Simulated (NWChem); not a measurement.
# SO (sulfur oxide) at UPBE0/DGauss-DZVP

Aim: the vertical ionisation energy of SO (sulfur oxide) at UPBE0/DGauss-DZVP, from 2 runs. 

Program for the calculation: NWChem 7.3.0.

2 further runs of the same task are left out: 2 set aside as unsound or not needed.

**Experimental background.**

Sulphur monoxide is a diatomic radical with a X ³Σ⁻ ground state. The ground-state values below come from millimetre-wave to terahertz rotational spectroscopy of the gas at room temperature, the radical being made in a DC discharge [1]. Their uncertainties are one standard deviation.

The rotational constant B of the ground vibrational level is 21523.55568 ± 0.00026 MHz for ³²S¹⁶O, 21102.73094 ± 0.00043 MHz for ³⁴S¹⁶O, 20677.80826 ± 0.00076 MHz for ³²S¹⁷O and 19929.27860 ± 0.00042 MHz for ³²S¹⁸O [1]. Zero-point vibration places B for the main species roughly 0.4% below the equilibrium constant, a difference far larger than the experimental error.

The electron spin-spin constant λ, equal to half the zero-field splitting parameter D, is 158254.386 ± 0.008 MHz (about 5.3 cm⁻¹) in ³²S¹⁶O and 158236.11 ± 0.04 MHz in ³²S¹⁸O [1]. For ¹⁷O in ³²S¹⁷O, the hyperfine structure gives a Fermi contact constant b_F of −39.784 ± 0.017 MHz, a dipolar constant c of 95.359 ± 0.030 MHz and a quadrupole coupling eQq of −3.737 ± 0.078 MHz [1].

Excited states of ³²S¹⁶O were measured by Fourier-transform ultraviolet absorption in a microwave discharge seeded with SO₂ [2]. The term energies of single vibrational levels, counted from the minimum of the ground-state potential, are 39491.262 ± 0.027 cm⁻¹ for A ³Π (v=2), 44954.26 ± 0.16 cm⁻¹ for B ³Σ⁻ (v=5) and 45420.583 ± 0.079 cm⁻¹ for C ³Π (v=1) [2]. They are therefore neither equilibrium term energies nor transition energies from the lowest level. The rotational constants of the same levels are 0.56824 ± 0.00010, 0.4738 ± 0.0005 and 0.56302 ± 0.00024 cm⁻¹ respectively [2].

The spin-orbit constant is 155.416 ± 0.016 cm⁻¹ in A (v=2) and −181.858 ± 0.092 cm⁻¹ in C (v=1), while λ is 3.051 ± 0.012 cm⁻¹ in B (v=8) [2]. The constants given for the B and C levels are deperturbed: the effect of interactions between levels has been removed through a model [2].

Morse potentials give equilibrium bond lengths of 1.77526 ± 0.00005 Å for the B state, valid up to v=14, and 1.65708 ± 0.00006 Å for the C state, valid up to v=4 [2]. Both lengths depend on the assumed form of the curve.

A further absorption band has been tentatively assigned to a ¹Π upper state. Under that assumption the state has an equilibrium term energy of 55397 ± 5 cm⁻¹, a harmonic wavenumber of 1321 ± 5 cm⁻¹ and an equilibrium rotational constant of 0.766 ± 0.010 cm⁻¹ [2]. These three constants stand or fall with the assignment.

Sources

[1] "Rare isotopic species of sulphur monoxide: the rotational spectrum in the THz region" (2015, arXiv:1509.06566)
[2] "Ultraviolet photoabsorption in the $B\,{}^3{\Sigma}^- - X\,{}^3{\Sigma}^-$ and $C\,{}^3{\Pi} - X\,{}^3{\Sigma}^-$ band systems of SO sulphur isotopologues" (2023, arXiv:2301.05230)

The runs below aren't set against these values.

### Step 1. The system as given

SO has 2 atoms, charge 0, and is taken as a triplet. SMILES: `O=S`. The bond length is the measured one.

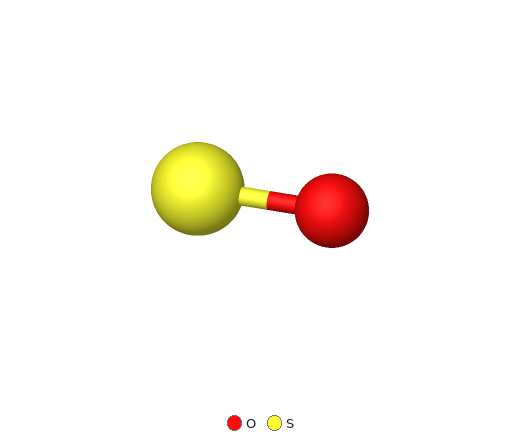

The structure, seen from a chosen angle (oxygen red, sulfur yellow).

### Step 2. A single-point energy at UPBE0/DGauss-DZVP

os.nw

```
START os
TITLE "OS PBE0"
memory stack 880 mb heap 220 mb global 1100 mb

GEOMETRY noautosym nocenter noautoz
   O      0.000000     0.000000     0.000000
   S      0.000000     0.000000     1.481087
END

BASIS "ao basis" spherical bse
   * library DGauss-DZVP
END

DFT
   xc pbe0
   mult 3
   grid fine
   convergence energy 1e-08
   iterations 100
   mulliken
   noprint "final vectors analysis"
END

TASK dft
```

Started as:

```bash
$ nwchem os.nw > os.out
```

Output:

```text
[...]
          Wavefunction type:  spin polarized.
          No. of atoms     :     2
          No. of electrons :    24
[...]
          Charge           :     0
          Spin multiplicity:     3
[...]
          AO basis - number of functions:    32
[...]
              XC Information
              --------------
                         PBE0 Method XC Functional
                     Hartree-Fock (Exact) Exchange  0.250
          PerdewBurkeErnzerhof Exchange Functional  0.750
            Perdew 1991 LDA Correlation Functional  1.000 local
           PerdewBurkeErnz. Correlation Functional  1.000 non-local
[...]
 d= 0,ls=0.0,diis     1   -473.0439866551 -5.19D+02  1.67D-02  1.03D-01     0.3
[...]
 d= 0,ls=0.0,diis    10   -473.1023395690 -6.25D-09  2.19D-06  2.28D-09     1.7
[...]
         Total DFT energy =     -473.102339568960
      One electron energy =     -743.405204315988
           Coulomb energy =      258.498569442421
    Exchange-Corr. energy =      -33.928796588010
 Nuclear repulsion energy =       45.733091892618
[...]
      Total Density - Mulliken Population Analysis
     ---------------------------------------------
    Atom       Charge   Shell Charges
 -----------   ------   -------------------------------------------------------
    1 O    8     8.40   2.00  0.98  0.92  3.35  1.13  0.03
    2 S   16    15.60   2.00  2.00  1.15  0.76  5.99  2.90  0.68  0.13
[...]
      <S2> =      2.0079 (Exact =     2.0000)
[...]
```

It took 2.4 s on 1 thread of AMD EPYC 9R14 (Zen 4), shared host; peak memory 0.11 GiB.

### Step 3. The doublet cation at the same level

os.nw

```
start os
title "sulfur oxide"
memory stack 880 mb heap 220 mb global 1100 mb
charge 1

geometry units angstrom noautosym nocenter noautoz
  O        0.000000       0.000000       0.000000
  S        0.000000       0.000000       1.481087
end

basis "ao basis" spherical bse
  O library DGauss-DZVP
  S library DGauss-DZVP
end

dft
  xc pbe0
  mult 2
  grid fine
  convergence energy 1e-08
  iterations 100
  mulliken
  print low
end

task dft energy
```

Started as:

```bash
$ nwchem os.nw > os.out
```

Output:

```text
[...]
 d= 0,ls=0.0,diis     1   -472.6190492864 -5.18D+02  2.37D-02  2.58D-01     0.3
[...]
 d= 0,ls=0.0,diis    13   -472.7094532971 -7.39D-10  2.42D-07  2.39D-11     2.2
[...]
         Total DFT energy =     -472.709453297150
      One electron energy =     -734.515691474710
           Coulomb energy =      249.597207342811
    Exchange-Corr. energy =      -33.524061057868
 Nuclear repulsion energy =       45.733091892618
[...]
      Total Density - Mulliken Population Analysis
     ---------------------------------------------
    Atom       Charge   Shell Charges
 -----------   ------   -------------------------------------------------------
    1 O    8     8.10   2.00  1.02  0.89  3.23  0.91  0.04
    2 S   16    14.90   2.00  2.00  1.28  0.61  5.99  2.62  0.27  0.13
[...]
      <S2> =      0.7536 (Exact =     0.7500)
[...]
```

Run time: 2.9 s. Hardware: 1 thread of AMD EPYC 9R14 (Zen 4), shared host; peak memory 0.11 GiB.

### Step 4. What came out

Level: UPBE0/DGauss-DZVP.

```
                                          quantity          value
                          triplet SO: total energy  -473.10234 Eh
                         triplet SO: dipole moment         1.72 D
                                  triplet SO: ⟨S²⟩          2.008
                      doublet cation: total energy  -472.70945 Eh
                              doublet cation: ⟨S²⟩          0.754
vertical ionisation energy (to the doublet cation)      10.691 eV
```

In words: The vertical ionisation energy comes to 10.69 eV (1032 kJ/mol).
